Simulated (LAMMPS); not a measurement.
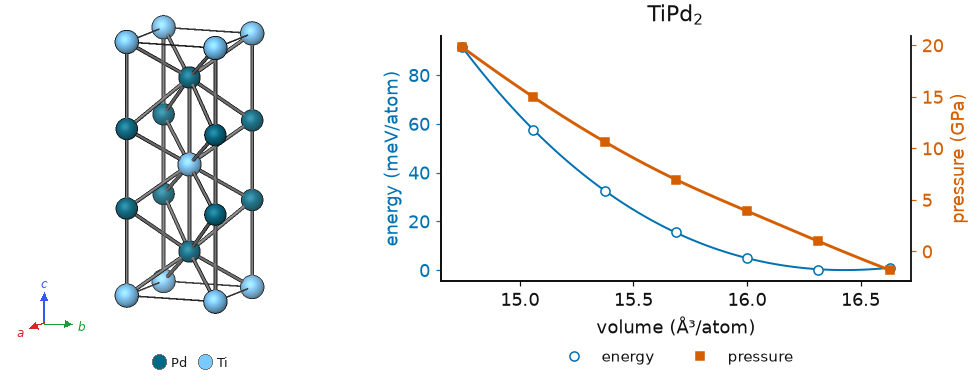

Energy and pressure against volume for TiPd₂, space group I4/mmm (No. 139). The conventional cell is drawn beside the plot.

A third-order Birch–Murnaghan fit gives V0 = 16.43 Å³/atom, B0 = 131 GPa and B′ = 6.2. The energy is 91.42 meV/atom at volume 14.75 Å³/atom and 1.02 meV/atom at 16.63 Å³/atom; the lowest computed point is at volume 16.31 Å³/atom (0.17 meV/atom), and no other minimum shows. The pressure falls from 19.81 GPa at volume 14.75 Å³/atom to −1.82 GPa at 16.63 Å³/atom, and changes sign near 16.42 Å³/atom.

Calculation (LAMMPS 22 Jul 2025 update 4): interatomic potential or force field; energies at scaled volumes of the given cell, shape and fractions fixed unless a setting frees them, counted from the fit's minimum, third-order Birch-Murnaghan fit.

| setting | value |
| --- | --- |
| method | EAM |
| potentials | Zhou04_create_eam |

Cell as given: a = 4.962 Å, b = 4.962 Å, c = 4.962 Å, α = 141.46°, β = 141.46°, γ = 55.64°; 3 atoms.

Caveats: cross terms by mixing rule; shape and atomic fractions are frozen while scaling, which makes layered, chain and framework solids too stiff.

Time and hardware: a run of the LAMMPS calculation behind this took 0.22 s (wall time) on one thread of Intel Xeon Platinum 8259CL (Skylake/Cascade Lake). The host was shared with other jobs.
